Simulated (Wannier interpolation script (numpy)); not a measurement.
# The intrinsic spin Hall effect of Pd

Pd in the cubic space group Im3̄m, with a = 3.145 Å. The run is a PBEsol calculation with spin–orbit coupling in the unnamed code; Wannier functions (5 × 5 × 5 k-points) carry it to the 115 × 115 × 115 points of the sum, with Fermi occupations at 300 K. The component σ^z_xy gives the flow along x of spin along z when the field points along y; the unit is (ħ/e) S/cm, and numbers given in ħ/2e are twice as large. In this cubic crystal one number holds for every such set of perpendicular axes, up to the sign.

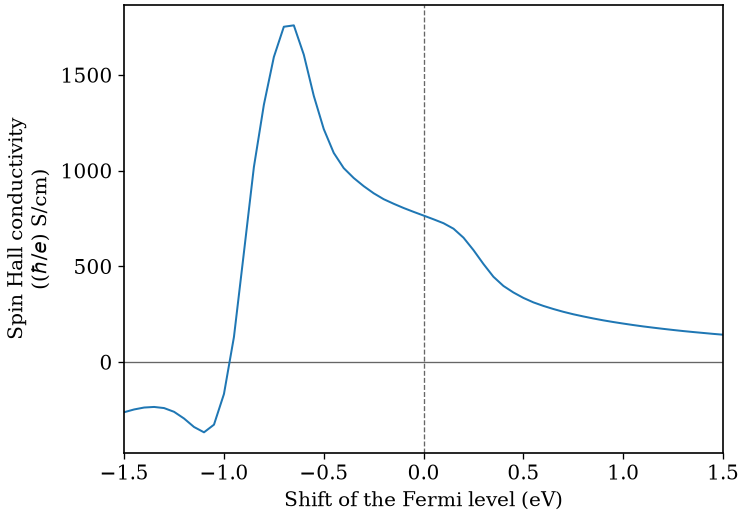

The spin Hall conductivity of the neutral crystal, at zero shift, is 766 (ħ/e) S/cm. Within 0.1 eV to either side it stays between 726 and 805 (ħ/e) S/cm. The curve crosses zero at about −0.95 eV. The curve lies farthest from zero at −0.65 eV, with 1760 (ħ/e) S/cm. Other potentials or Wannier functions can move such values by a tenth or more. Small kinks in the curve can come from the finite mesh. Across the transition series the intrinsic value tends to be negative up to about half filling of the d shell and positive beyond. Pd, with 10 valence electrons, follows that rule. Shifting the Fermi level leaves the bands as they are, which real doping does only roughly. This is the intrinsic part alone; skew scattering and side jump are left out. This is not the usual form of Pd, which has the space group Fm3̄m.

Cost of the run (Wannier interpolation script, sums over meshes up to 115×115×115, PBEsol, spin-orbit, Pd, 1 atom, k-mesh 5×5×5, cutoff 420 eV): 32 s of wall time on 2 threads of Arm Neoverse V1, shared host. The earlier runs whose files it reads are not counted.
